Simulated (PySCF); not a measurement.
# r2SCAN/cc-pVTZ run of SiS (SMILES [Si-]#[S+])

What is the energy change on altering one bond length of SiS at r2SCAN/cc-pVTZ? 

The calculation is run with PySCF 2.14.0.

6 further runs of the same task are left out: 6 set aside as unsound or not needed.

**Experimental background.**

NIST CCCBDB quotes, for the gas: dipole moment 1.73 D.

How close the calculation comes is told below.

### Step 1. The structure to begin with

The species is SiS (2 atoms), meant as a singlet with charge 0. As SMILES, `[Si-]#[S+]`. The bond length is the measured one.

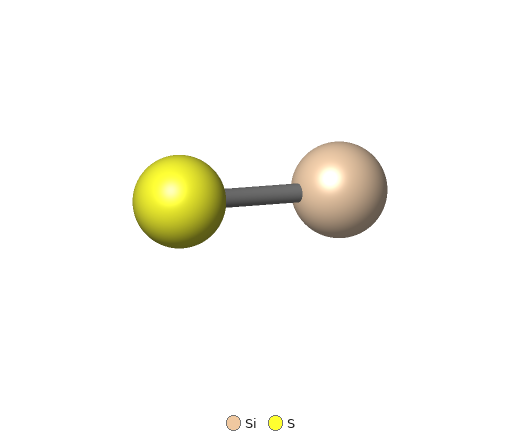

Viewed from a chosen angle; silicon light orange, sulfur yellow.

### Step 2. The energy at r2SCAN/cc-pVTZ

The input, input.py:

```python
from pyscf import gto, dft

system = gto.Mole()
system.atom = [
    ('Si', (0.000000, 0.000000, 0.000000)),
    ('S', (0.000000, 0.000000, 1.929321)),
]
system.charge = 0
system.basis = 'cc-pvtz'
system.max_memory = 1860
system.verbose = 3
system.build()

mf = dft.RKS(system)
mf.xc = 'r2scan'
mf.conv_tol = 1e-10
mf.grids.level = 5
mf.kernel()
if not mf.converged:
    mf = mf.newton().run(mf.mo_coeff, mf.mo_occ)

e_final = mf.e_tot
print('E = %.10f Eh' % e_final)
```

Command:

```console
$ OMP_NUM_THREADS=1 python input.py
```

What it wrote:

```text
converged SCF energy = -687.665261808492
E = -687.6652618085 Eh
```

It took 6.9 s on 1 thread of Arm Neoverse V2, shared host; peak memory 0.35 GiB.

### Step 3. The distorted shape, same level

The input, job.py:

```python
from pyscf import gto, dft

system = gto.M(
    atom='Si 0.000000 0.000000 -1.543479; S 0.000000 0.000000 1.929321',
    verbose=4,
    spin=0,
    basis='cc-pvtz',
    max_memory=1860,
)

calc0 = dft.RKS(system, xc='r2scan')
calc0.grids.level = 5
calc0.conv_tol = 1e-10
calc0.kernel()
if not calc0.converged:
    calc0 = calc0.newton().run(calc0.mo_coeff, calc0.mo_occ)

e_tot = calc0.e_tot
print('E(%s) = %.9f' % ('R2SCAN', e_tot))
```

Command:

```console
$ OMP_NUM_THREADS=1 python job.py
```

What it wrote:

```text
PySCF version 2.14.0

[INPUT] num. atoms = 2
[INPUT] num. electrons = 30
[INPUT] charge = 0
[INPUT] spin (= nelec alpha-beta = 2S) = 0
[INPUT] symmetry False subgroup None
[INPUT] Mole.unit = angstrom
[INPUT] Symbol           X                Y                Z      unit          X                Y                Z       unit  Magmom
[INPUT]  1 Si     0.000000000000   0.000000000000  -1.543479000000 AA    0.000000000000   0.000000000000  -2.916752589018 Bohr   0.0
[INPUT]  2 S      0.000000000000   0.000000000000   1.929321000000 AA    0.000000000000   0.000000000000   3.645888296372 Bohr   0.0

nuclear repulsion = 34.1326005661368
number of shells = 18
number of NR pGTOs = 118
number of NR cGTOs = 68
basis = cc-pvtz
ecp = {}

******** <class 'pyscf.dft.rks.RKS'> ********
method = RKS
initial guess = minao
damping factor = 0
level_shift factor = 0
DIIS = <class 'pyscf.scf.diis.CDIIS'>
diis_start_cycle = 1
diis_space = 8
diis_damp = 0
SCF conv_tol = 1e-10
SCF conv_tol_grad = None
SCF max_cycles = 50
direct_scf = True
direct_scf_tol = 1e-13
XC library pyscf.dft.libxc version 7.0.0
    S. Lehtola, C. Steigemann, M. J.T. Oliveira, and M. A.L. Marques.,  SoftwareX 7, 1–5 (2018)
XC functionals = r2scan
    J. W. Furness, A. D. Kaplan, J. Ning, J. P. Perdew, and J. Sun.,  J. Phys. Chem. Lett. 11, 8208-8215 (2020)
    J. W. Furness, A. D. Kaplan, J. Ning, J. P. Perdew, and J. Sun.,  J. Phys. Chem. Lett. 11, 9248-9248 (2020)
    J. W. Furness, A. D. Kaplan, J. Ning, J. P. Perdew, and J. Sun.,  J. Phys. Chem. Lett. 11, 8208-8215 (2020)
    J. W. Furness, A. D. Kaplan, J. Ning, J. P. Perdew, and J. Sun.,  J. Phys. Chem. Lett. 11, 9248-9248 (2020)
radial grids:
    Treutler-Ahlrichs [JCP 102, 346 (1995); DOI:10.1063/1.469408] (M4) radial grids

becke partition: Becke, JCP 88, 2547 (1988); DOI:10.1063/1.454033
pruning grids: <function nwchem_prune>
grids dens level: 5
symmetrized grids: False
atomic radii adjust function: <function treutler_atomic_radii_adjust>
small_rho_cutoff = 0
Set gradient conv threshold to 1e-05
Initial guess from minao.
tot grids = 86600
init E= -687.321595070427
  HOMO = -0.266143396564402  LUMO = -0.129454345647374  gap/eV = 3.71950
cycle= 1 E= -686.823636366943  delta_E= 0.498  |g|= 0.804  |ddm|= 0.952
  HOMO = -0.122415019704236  LUMO = -0.0670234056317447  gap/eV = 1.50728
cycle= 2 E= -681.190801416022  delta_E= 5.63  |g|= 2.84  |ddm|= 3.21
  HOMO = -0.275405627667528  LUMO = -0.00912352972632924  gap/eV = 7.24590
cycle= 3 E= -682.726132322338  delta_E= -1.54  |g|= 1.88  |ddm|= 1.11
  HOMO = -0.190267859092662  LUMO = -0.142197819243971  gap/eV = 1.30805
cycle= 4 E= -684.335545096964  delta_E= -1.61  |g|= 2.01  |ddm|= 0.971
  HOMO = -0.220583361364284  LUMO = -0.112878558214198  gap/eV = 2.93080
cycle= 5 E= -683.423264458587  delta_E= 0.912  |g|= 1.88  |ddm|= 0.478
  HOMO = -0.219044437982671  LUMO = -0.113344429384393  gap/eV = 2.87624
cycle= 6 E= -683.410679012366  delta_E= 0.0126  |g|= 1.87  |ddm|= 0.0342
  HOMO = -0.219204027824023  LUMO = -0.110316268784941  gap/eV = 2.96299
cycle= 7 E= -683.381860668034  delta_E= 0.0288  |g|= 1.86  |ddm|= 0.0228
  HOMO = -0.213676834050211  LUMO = -0.120599285680155  gap/eV = 2.53277
cycle= 8 E= -683.521028248581  delta_E= -0.139  |g|= 1.88  |ddm|= 0.0941
  HOMO = -0.209880983659986  LUMO = -0.126479050972844  gap/eV = 2.26948
cycle= 9 E= -683.62408870945  delta_E= -0.103  |g|= 1.91  |ddm|= 0.0622

WARN: HOMO -0.380168141535013 == LUMO -0.38014834613318

cycle= 10 E= -680.555101690834  delta_E= 3.07  |g|= 3.03  |ddm|= 3.54
  HOMO = -0.159107614388684  LUMO = -0.0114022446699297  gap/eV = 4.01927
cycle= 11 E= -685.842664259363  delta_E= -5.29  |g|= 1.66  |ddm|= 1.94
  HOMO = -0.241000573078699  LUMO = -0.0205145303826471  gap/eV = 5.99973
cycle= 12 E= -686.440554358598  delta_E= -0.598  |g|= 1.15  |ddm|= 0.873
  HOMO = -0.218357042424448  LUMO = -0.183435215786509  gap/eV = 0.95027
cycle= 13 E= -687.254604737547  delta_E= -0.814  |g|= 0.578  |ddm|= 1.22
  HOMO = -0.202968602353365  LUMO = -0.186235819114696  gap/eV = 0.45532
cycle= 14 E= -686.106084798786  delta_E= 1.15  |g|= 1.79  |ddm|=  1.7
  HOMO = -0.200346114867319  LUMO = -0.177171350485493  gap/eV = 0.63062
cycle= 15 E= -685.365597677148  delta_E= 0.74  |g|= 1.98  |ddm|= 0.362
  HOMO = -0.201659827303432  LUMO = -0.174825015125672  gap/eV = 0.73021
cycle= 16 E= -685.105307643555  delta_E= 0.26  |g|= 1.99  |ddm|= 0.13
  HOMO = -0.206275175168036  LUMO = -0.175320551648911  gap/eV = 0.84232
cycle= 17 E= -687.27271526309  delta_E= -2.17  |g|= 0.529  |ddm|= 1.96
  HOMO = -0.217185033175703  LUMO = -0.177887512934261  gap/eV = 1.06934
cycle= 18 E= -687.17640934377  delta_E= 0.0963  |g|= 0.642  |ddm|= 0.18
  HOMO = -0.207268889390142  LUMO = -0.184460700165717  gap/eV = 0.62064
cycle= 19 E= -687.363178111746  delta_E= -0.187  |g|= 0.394  |ddm|= 0.376
  HOMO = -0.207615662956911  LUMO = -0.190085696762624  gap/eV = 0.47701
cycle= 20 E= -687.433169284336  delta_E= -0.07  |g|= 0.0873  |ddm|= 0.414
  HOMO = -0.209121788809998  LUMO = -0.189641924814604  gap/eV = 0.53007
cycle= 21 E= -687.425848156603  delta_E= 0.00732  |g|= 0.156  |ddm|= 0.196
  HOMO = -0.208406393831558  LUMO = -0.189741343278702  gap/eV = 0.50790
cycle= 22 E= -687.433509460514  delta_E= -0.00766  |g|= 0.0799  |ddm|= 0.0634
  HOMO = -0.207891207402938  LUMO = -0.189990348288496  gap/eV = 0.48711
cycle= 23 E= -687.436022557  delta_E= -0.00251  |g|= 0.0133  |ddm|= 0.0726
  HOMO = -0.207903386583685  LUMO = -0.189925475362824  gap/eV = 0.48920
cycle= 24 E= -687.436088149635  delta_E= -6.56e-05  |g|= 0.0028  |ddm|= 0.00773
  HOMO = -0.20791621751682  LUMO = -0.189910416926923  gap/eV = 0.48996
cycle= 25 E= -687.436090761738  delta_E= -2.61e-06  |g|= 0.00108  |ddm|= 0.00295
  HOMO = -0.20791287987044  LUMO = -0.189913805298428  gap/eV = 0.48978
cycle= 26 E= -687.436091210086  delta_E= -4.48e-07  |g|= 0.00015  |ddm|= 0.000685
  HOMO = -0.207912568475412  LUMO = -0.189914794976089  gap/eV = 0.48974
cycle= 27 E= -687.436091218895  delta_E= -8.81e-09  |g|= 1.16e-05  |ddm|= 0.000125
  HOMO = -0.207912627533146  LUMO = -0.189914871717903  gap/eV = 0.48974
cycle= 28 E= -687.43609121888  delta_E= 1.49e-11  |g|= 1.29e-05  |ddm|= 2.22e-06
  HOMO = -0.207912677323229  LUMO = -0.189914811076776  gap/eV = 0.48975
cycle= 29 E= -687.436091218946  delta_E= -6.65e-11  |g|= 1.17e-06  |ddm|= 1.08e-05
  HOMO = -0.207912420292561  LUMO = -0.189914918615615  gap/eV = 0.48974
Extra cycle  E= -687.436091218049  delta_E= 8.97e-10  |g|= 4.8e-05  |ddm|= 3.67e-05
converged SCF energy = -687.436091218049
E(R2SCAN) = -687.436091218
```

Wall time 17 s (1 thread of Arm Neoverse V2, shared host); peak memory 0.35 GiB.

### Step 4. Outcome

At r2SCAN/cc-pVTZ:

```
                                                          quantity          value
                                         first shape: total energy  -687.66526 Eh
                                        first shape: dipole moment         1.56 D
                                          first shape: HOMO energy       -7.16 eV
                                          first shape: LUMO energy       -3.01 eV
                                        first shape: HOMO–LUMO gap        4.15 eV
                                     distorted shape: total energy  -687.43609 Eh
                                    distorted shape: dipole moment         5.40 D
                                      distorted shape: HOMO energy       -5.66 eV
                                      distorted shape: LUMO energy       -5.17 eV
                                    distorted shape: HOMO–LUMO gap        0.49 eV
energy change with the Si1–S2 bond stretched from 1.929 to 3.473 Å       6.236 eV
```

In words: One bond (distorted shape) is far stretched, which a spin-restricted single reference describes badly; a broken-symmetry solution may lie lower. With the Si1–S2 bond stretched from 1.929 to 3.473 Å the energy rises by 6.24 eV (602 kJ/mol). The first shape isn't relaxed at this level, so the change isn't measured from a minimum. A restricted reference can't describe the breaking bond well at this length. The measured dipole moment is 1.73 D (NIST CCCBDB); the computed value is 0.17 D (10 %) too low.
